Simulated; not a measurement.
# Cost against accuracy in the optics of NiH2O2 (model structure)

Settings are changed, step by step, from a base run on NiH2O2 (model structure). The structure is a model built here, which may or may not match a known phase.

Calculated with an electronic-structure code; DFT, PBE, plane-wave PAW, default files, scalar-relativistic, independent-particle optical response without local fields.

### Step 1. The starting structure

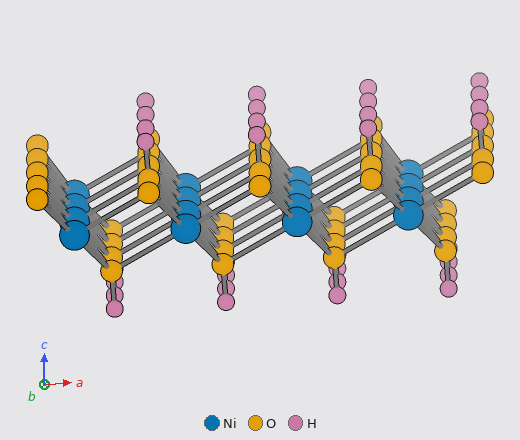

The starting structure, seen nearly edge on (nickel blue, oxygen orange, hydrogen pink). 4×4×1 cells are drawn. Some periodic images of atoms are drawn too.

The cell holds 5 atoms: 1 Ni, 2 O and 2 H. Cell: a = 3.004 Å, b = 3.004 Å, c = 31.391 Å, α = 90.0°, β = 90.0°, γ = 60.0°. All Mg replaced by Ni in a single layer of MgH2O2. Vacuum lies along c. The height across the vacuum is the one that the program set for its solve, not the one typed.

### Step 2. Relaxation

The structure was built or cut out here, so it is relaxed before any spectrum is computed.

This step: DFT, PBE, plane-wave PAW, default files, scalar-relativistic, relaxation.

Input file input.yaml:

```yaml
crystal:
  lattice:
    - [3.00422567, 0.0, 0.0]
    - [1.50211284, 2.60173575, 0.0]
    - [0.0, 0.0, 19.9770838]
  atoms:
    - { symbol: Ni, position: [0.3333, 0.3333, 0.5], spin: 1.0 }
    - { symbol: O, position: [0.0, 0.0, 0.54992885] }
    - { symbol: O, position: [0.6666, 0.6666, 0.45007115] }
    - { symbol: H, position: [0.9717, 0.9717, 0.59499494] }
    - { symbol: H, position: [0.6949, 0.6949, 0.40500506] }
  periodic: [true, true, false]
magnetization:
  spin_polarized: true
kpoints:
  mp_grid: { grid: [10, 10, 1] }
scf:
  occupations: { method: fermi_dirac, width: 0.05 }
hamiltonian:
  xc: pbe
  pseudopotentials: { kind: paw }
output:
  forces: true
  stress: true
relax:
  f_tol: 0.02
  max_steps: 50
  cell: {}
```

On the command line:

```sh
$ dft run input.yaml --threads 4 --pin off --max-ram 8192MiB --backend cpu --events-out ev --progress --plain --runs-dir out
```

Numbers of over 12 decimals in the logs are rounded to 6 here.

What it wrote:

```text
[...]
- [3.157870, 8.702127438360868e-5, 0]
    - [1.579011, 2.734752, 0]
    - [0, 0, 31.390888]
  atoms:
    - { symbol: Ni, position: [0.3333, 0.333300, 0.318199] }
    - { symbol: O, position: [-3.291534848721399e-5, -3.2915348487213024e-5, 0.349934] }
    - { symbol: O, position: [0.666633, 0.666633, 0.286464] }
    - { symbol: H, position: [1.000006, 1.000006, 0.380775] }
    - { symbol: H, position: [0.666594, 0.666594, 0.255622] }
[key lines of the parts left out:]
SCF converged after 10 iterations
Magnetization: 2.0000 μB (17.0000 up, 15.0000 down)
Free energy (F): -7005.448686 eV
Fermi energy:    -1.940497 eV
P = ½ c Tr σ = 0.0152 N/m
```

Elapsed: 18 s, on 4 threads of AMD EPYC 9R45, shared host; peak memory 0.86 GiB.

With the open boundary the program solves in a cell lengthened to 31.4 Å along the normal; volumes below are of that cell.

Step by step:

```tsv
step	energy less that of the first step (eV)	largest force component (eV/Å)	volume (Å³)
1	0.0000	3.2712	245.36
2	-0.2720	0.6857	253.98
3	-0.3290	0.0943	263.97
4	-0.3319	0.1407	267.43
5	-0.3360	0.0132	267.45
6	-0.3361	0.0006	267.47
7*	-0.3684	0.0043	267.47
8	-0.3680	0.0046	270.42
9	-0.3675	0.0021	271.09
10*	-0.3707	0.0025	271.09
```

Relaxation steps marked * repeat the geometry before them on a plane-wave basis chosen anew for their cell, so energy and pressure can jump there.

Forces are held to the 4 operations that the run works with; a distortion that breaks them can't arise in this run.

```tsv
cell as run	before	after	change
a (Å)	3.004	3.158	+5.1 %
b (Å)	3.004	3.158	+5.1 %
```

The atoms that moved most (Å, along periodic axes as changes of fractional coordinates times the final cell, across vacuum about the mean position):

```tsv
atom	dx	dy	dz	length
H4	0.134	0.077	0.067	0.169
H5	-0.134	-0.077	-0.067	0.169
```

Final coordinates:

```cif
data_structure
_symmetry_space_group_name_H-M 'P 1'
_symmetry_Int_Tables_number 1
_cell_length_a 3.1579
_cell_length_b 3.1579
_cell_length_c 31.3909
_cell_angle_alpha 90.000
_cell_angle_beta 90.000
_cell_angle_gamma 59.997
_cell_volume 271.09
loop_
_atom_site_label
_atom_site_type_symbol
_atom_site_fract_x
_atom_site_fract_y
_atom_site_fract_z
_atom_site_occupancy
Ni1 Ni 0.33330 0.33330 0.31820 1
O2 O 0.99997 0.99997 0.34993 1
O3 O 0.66663 0.66663 0.28646 1
H4 H 0.00001 0.00001 0.38078 1
H5 H 0.66659 0.66659 0.25562 1
```

The relaxation ends with a largest force component of 0.0025 eV/Å.

### Step 3. Spectrum

The spectrum is a sum over vertical transitions between filled and empty bands at the fixed density, so many empty bands are needed.

This step: DFT, PBE, plane-wave PAW, default files, scalar-relativistic, independent-particle optical response without local fields.

Input file input.yaml:

```yaml
crystal:
  lattice:
    - [3.1578703158, 8.70213e-05, 0.0]
    - [1.5790105258, 2.7347524016, 0.0]
    - [0.0, 0.0, 18.93]
  atoms:
    - { symbol: Ni, position: [0.3333, 0.3333, 0.5], spin: 1.0 }
    - { symbol: O, position: [-3.29153e-05, -3.29153e-05, 0.5526251089] }
    - { symbol: O, position: [0.6666329153, 0.6666329153, 0.4473748911] }
    - { symbol: H, position: [1.0000059352, 1.0000059352, 0.6037683767] }
    - { symbol: H, position: [0.6665940648, 0.6665940648, 0.3962316233] }
magnetization:
  spin_polarized: true
kpoints:
  mp_grid: { grid: [10, 10, 1] }
scf:
  occupations: { method: gaussian, width: 0.02 }
hamiltonian:
  xc: pbe
  pseudopotentials: { kind: paw }
output:
  optics:
    e_range: [0, 10]
    de: 0.05
    sigma: 0.05
    nscf_kmesh: { grid: [15, 15, 1] }
    bands: { spectra_wanted_up_to: 10 }
```

What it wrote:

```text
[...]
Crystal: 5 atoms, lattice volume = 163.477 Å³
Basis set: ecut = 420 eV, 3147 PW (Γ)
Bands: 22, of which v1, the nominal top of the filled ones, is band 16 counted from 1 (15 counted from 0)
[...]
k-points: 31 of 100
[...]
SCF 1 converged in 15 iterations: F = -7005.448721 eV  dr2 = 1.19e-13
[...]
SCF converged after 15 iterations
Magnetization: 2.0000 μB (17.0000 up, 15.0000 down)
[...]
Free energy (F): -7005.448721 eV
[...]
Fermi energy:    0.352430 eV
[...]
(head of the table of spectra)
# eps_inf(xx yy zz) = 1.891409 1.891393 1.743163
# eps_inf_bands = all
# eps_inf_summed_bands(xx yy zz) = 1.803168 1.803151 1.661095
# eps_inf_completed(xx yy zz) = 1.891409 1.891393 1.743163
# k_sum = mesh_cells
# eps2_relative_error = 0.0016
# eps_inf_relative_error = 0.0053
# f_sum_n_eff(xx yy zz) = 8.078909 8.078970 9.713885 of n_electrons = 32.000000
# f_sum_n_eff_momentum_only(xx yy zz) = 6.966964 6.967340 8.564063
# n_bands = 39
# n_bands_set_by = photon_energy
# valid_up_to_ev = 13.410926
# evaluated_top_ev = 124.200000
# all_electron_strengths = true
# band_completion = completed
# lanczos_steps = 11
# wanted_up_to_ev = 10.000000
# change_inside_cells = 0.0016 (estimated)
```

Elapsed: 27 s, on 4 threads; peak memory 1.8 GiB.

Numbers from this step:

| Quantity | Value |
| --- | --- |
| magnetization | 2.000 μB |
| absolute magnetization | 2.044 μB |
| site moments | 1.597, 0.07159, 0.07159, 0.001403, 0.001403 μB |
| static polarisability along x | 1.343 Å |
| onset (0.5 % absorbance, or the direct gap if higher) | 1.712 eV |
| strongest absorbance peak | 5.398 eV |
| peak absorbance | 9.364 % |
| least direct gap on the mesh | 1.095 eV |
| bands summed | 39 |
| spectra valid up to | 13.41 eV |
| program's estimate of the k-sum error in Im epsilon | 0.16 % |
| electrons in the f-sum | 8.079 |

The absorbance of the free sheet, E ∥ x or y has structure finer than the step of the table below, so its rows give means over 0.5 eV, whole bins alone (the curve runs from 0 to 10 eV). Peaks (eV: height): 2.30: 2.17, 5.05: 8.52, 5.40: 9.36.

The absorbance of the free sheet, E ∥ x or y by photon energy; means over each step:

```tsv
photon energy (eV)	absorbance of the free sheet, E ∥ x or y (%)
0.5	0
1.0	0.00545
1.5	0.189
2.0	1.25
2.5	1.10
3.0	0.429
3.5	0.802
4.0	1.60
4.5	2.70
5.0	5.95
5.5	6.58
6.0	2.95
6.5	1.48
7.0	1.38
7.5	1.59
8.0	1.96
8.5	2.48
9.0	3.42
9.5	3.82
```

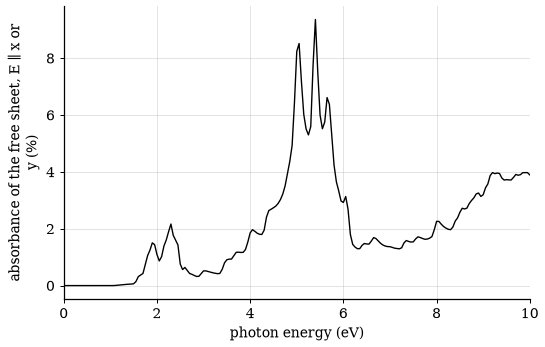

Absorbance of the free sheet, E ∥ x or y, plotted against photon energy.

### Step 4. Coarser mesh, 9×9×1

The spectrum is a sum over the zone, so the mesh is the first thing to converge.

Edit input.yaml of step 3 so:

```diff
@@ -25,3 +25,3 @@
     sigma: 0.05
-    nscf_kmesh: { grid: [15, 15, 1] }
+    nscf_kmesh: { grid: [9, 9, 1] }
     bands: { spectra_wanted_up_to: 10 }
```

What it wrote:

```text
[...]
Crystal: 5 atoms, lattice volume = 163.477 Å³
Basis set: ecut = 420 eV, 3147 PW (Γ)
Bands: 22, of which v1, the nominal top of the filled ones, is band 16 counted from 1 (15 counted from 0)
[...]
k-points: 31 of 100
[...]
SCF 1 converged in 15 iterations: F = -7005.448721 eV  dr2 = 1.19e-13
[...]
SCF converged after 15 iterations
Magnetization: 2.0000 μB (17.0000 up, 15.0000 down)
[...]
Free energy (F): -7005.448721 eV
[...]
Fermi energy:    0.352430 eV
[...]
(head of the table of spectra)
# eps_inf(xx yy zz) = 1.891585 1.891584 1.742563
# eps_inf_bands = all
# eps_inf_summed_bands(xx yy zz) = 1.803304 1.803303 1.661226
# eps_inf_completed(xx yy zz) = 1.891585 1.891584 1.742563
# k_sum = mesh_cells
# eps2_relative_error = 0.0013
# eps_inf_relative_error = 0.0058
# f_sum_n_eff(xx yy zz) = 8.085618 8.085811 9.718362 of n_electrons = 32.000000
# f_sum_n_eff_momentum_only(xx yy zz) = 6.971543 6.970476 8.567886
# n_bands = 39
# n_bands_set_by = photon_energy
# valid_up_to_ev = 13.437261
# evaluated_top_ev = 124.550000
# all_electron_strengths = true
# band_completion = completed
# lanczos_steps = 12
# wanted_up_to_ev = 10.000000
# change_inside_cells = 0.0026 (estimated)
```

The job ended after 14 s (4 threads; peak memory 1 GiB).

Numbers from this step:

| Item | Value |
| --- | --- |
| peak absorbance | 9.369 % |
| spectra valid up to | 13.44 eV |
| program's estimate of the k-sum error in Im epsilon | 0.13 % |
| electrons in the f-sum | 8.086 |

The absorbance of the free sheet has structure finer than the step of the table below, so its rows give means over 0.5 eV, whole bins alone (the curve runs from 0 to 10 eV). Peaks (eV: height): base run 2.30: 2.17, 5.05: 8.52, 5.40: 9.36; coarser mesh, 9×9×1 2.30: 2.17, 5.05: 8.52, 5.40: 9.37.

The runs together. Absorbance of the free sheet against photon energy; means over each step:

```tsv
photon energy (eV)	base run (%)	coarser mesh, 9×9×1 (%)
0.5	0	0
1.0	0.00545	0.00543
1.5	0.189	0.189
2.0	1.25	1.25
2.5	1.10	1.10
3.0	0.429	0.429
3.5	0.802	0.802
4.0	1.60	1.60
4.5	2.70	2.70
5.0	5.95	5.95
5.5	6.58	6.58
6.0	2.95	2.95
6.5	1.48	1.48
7.0	1.38	1.37
7.5	1.59	1.59
8.0	1.96	1.96
8.5	2.48	2.48
9.0	3.42	3.42
9.5	3.82	3.82
```

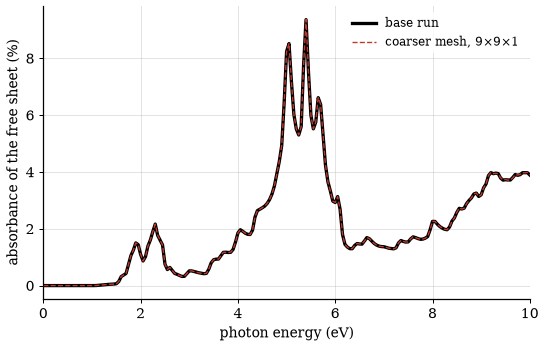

Absorbance of the free sheet, plotted against photon energy.

The static polarisability stays at 1.34 Å, the least direct gap stays at 1.09 eV, the onset stays at 1.71 eV and the strongest peak stays at 5.40 eV, in 53 % of the base run's time.

### Step 5. Line width, 0.3 eV

Only the lines' width or shape changes, not the transitions.

Edit input.yaml of step 4 so:

```diff
@@ -24,4 +24,4 @@
     de: 0.05
-    sigma: 0.05
-    nscf_kmesh: { grid: [9, 9, 1] }
+    sigma: 0.3
+    nscf_kmesh: { grid: [15, 15, 1] }
     bands: { spectra_wanted_up_to: 10 }
```

What it wrote:

```text
[...]
Crystal: 5 atoms, lattice volume = 163.477 Å³
Basis set: ecut = 420 eV, 3147 PW (Γ)
Bands: 22, of which v1, the nominal top of the filled ones, is band 16 counted from 1 (15 counted from 0)
[...]
k-points: 31 of 100
[...]
SCF 1 converged in 15 iterations: F = -7005.448721 eV  dr2 = 1.19e-13
[...]
SCF converged after 15 iterations
Magnetization: 2.0000 μB (17.0000 up, 15.0000 down)
[...]
Free energy (F): -7005.448721 eV
[...]
Fermi energy:    0.352430 eV
[...]
(head of the table of spectra)
# eps_inf(xx yy zz) = 1.894665 1.894602 1.744821
# eps_inf_bands = all
# eps_inf_summed_bands(xx yy zz) = 1.813563 1.813501 1.671691
# eps_inf_completed(xx yy zz) = 1.894665 1.894602 1.744821
# k_sum = mesh_cells
# eps2_relative_error = 0.0064
# eps_inf_relative_error = 0.0053
# f_sum_n_eff(xx yy zz) = 8.431272 8.430439 10.129287 of n_electrons = 32.000000
# f_sum_n_eff_momentum_only(xx yy zz) = 7.232067 7.231759 8.903013
# n_bands = 41
# n_bands_set_by = photon_energy
# valid_up_to_ev = 13.749803
# evaluated_top_ev = 126.050000
# all_electron_strengths = true
# band_completion = completed
# lanczos_steps = 10
# wanted_up_to_ev = 10.000000
# change_inside_cells = 0.0011 (estimated)
```

The job ended after 16 s (4 threads; peak memory 1.8 GiB; 62 s of CPU time).

This step gave:

* static polarisability along x: 1.348 Å
* onset (0.5 % absorbance, or the direct gap if higher): 1.655 eV
* strongest absorbance peak: 5.307 eV
* peak absorbance: 6.614 %
* bands summed: 41
* spectra valid up to: 13.75 eV
* program's estimate of the k-sum error in Im epsilon: 0.64 %
* electrons in the f-sum: 8.431

The absorbance of the free sheet has structure finer than the step of the table below, so its rows give means over 0.5 eV, whole bins alone (the curve runs from 0 to 10 eV). Peaks (eV: height): base run 2.30: 2.17, 5.05: 8.52, 5.40: 9.36; line width, 0.3 eV 2.25: 1.40, 5.30: 6.61.

The runs together. Absorbance of the free sheet against photon energy; means over each step:

```tsv
photon energy (eV)	base run (%)	line width, 0.3 eV (%)
0.5	0	9.8e-5
1.0	0.00545	0.0129
1.5	0.189	0.286
2.0	1.25	1.14
2.5	1.10	1.06
3.0	0.429	0.499
3.5	0.802	0.831
4.0	1.60	1.62
4.5	2.70	2.92
5.0	5.95	5.69
5.5	6.58	6.14
6.0	2.95	3.30
6.5	1.48	1.60
7.0	1.38	1.43
7.5	1.59	1.58
8.0	1.96	1.95
8.5	2.48	2.53
9.0	3.42	3.36
9.5	3.82	3.81
```

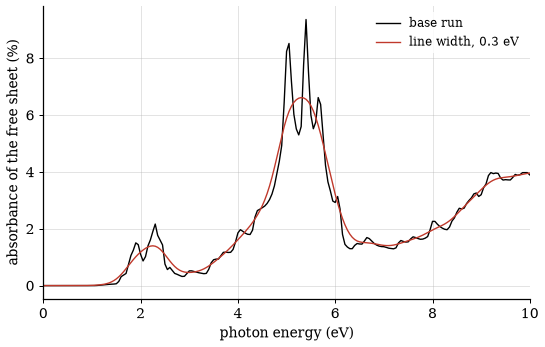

Absorbance of the free sheet against photon energy.

The static polarisability goes from 1.34 to 1.35 Å, the least direct gap stays at 1.09 eV, the onset goes from 1.71 to 1.66 eV and the strongest peak goes from 5.40 to 5.31 eV, in 59 % of the base run's time.

### Step 6. Runs side by side

Times are for 4 threads of AMD EPYC 9R45, shared host. Results by setting:

```tsv
no.	run	onset (0.5 % absorbance, or the direct gap if higher) (eV)	strongest absorbance peak (eV)	static polarisability along x (Å)	least direct gap on the mesh (eV)	time	memory (GiB)
1	spectrum	1.712	5.398	1.343	1.095	27 s	1.8
2	coarser mesh, 9×9×1	1.712	5.398	1.343	1.095	14 s	1.0
3	line width, 0.3 eV	1.655	5.307	1.348	1.095	16 s	1.8
```

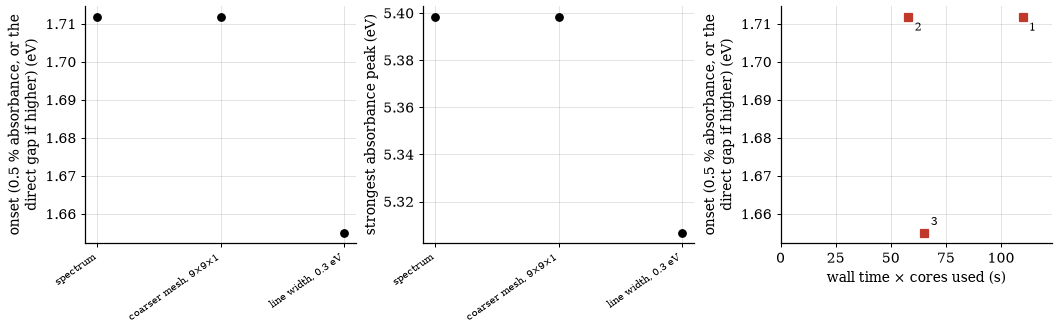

The series as plots; the last panel sets the first result against cost, with the runs numbered as in the table.

### Step 7. What came out

| Quantity | Value |
| --- | --- |
| static polarisability along x | 1.34 Å |
| onset (0.5 % absorbance, or the direct gap if higher) | 1.71 eV |
| strongest absorbance peak | 5.40 eV |
| peak absorbance | 9.36 % |

What this shows: The static polarisability changes by under 1 % in “line width, 0.3 eV” and “coarser mesh, 9×9×1”. The absorbance passes 0.5 % only at 1.71 eV, 0.62 eV above the least direct gap: the lowest transitions are weak or forbidden for this polarisation, or few states take part. Across the runs of step 6 the onset (0.5 % absorbance, or the direct gap if higher) runs from 1.66 eV (line width, 0.3 eV) to 1.71 eV (coarser mesh, 9×9×1), while the wall time spans a factor of 1.9. Excitons and phonon-assisted transitions are missing, and so are local fields; PBE gaps are as a rule too small, which pulls the onset down and the polarisability up. In the base run ε includes the program's bounded estimate of what the bands above those summed add. The magnetic state comes from one start and need not be the lowest. In the base run the cell is 18.9 Å high, and the in-plane polarisability is (ε − 1) times that height over 4π; a run in another cell uses its own height.

[Logs are printed without paths, hosts, clocks, repeated set-up lines and the standing remarks that a program may print on its own settings, such as how far it seeks lower states.]

[Hosts, paths, dates, database ids (printed as entryN), source tags and the programs' standing remarks are cut or masked in the printed files.]
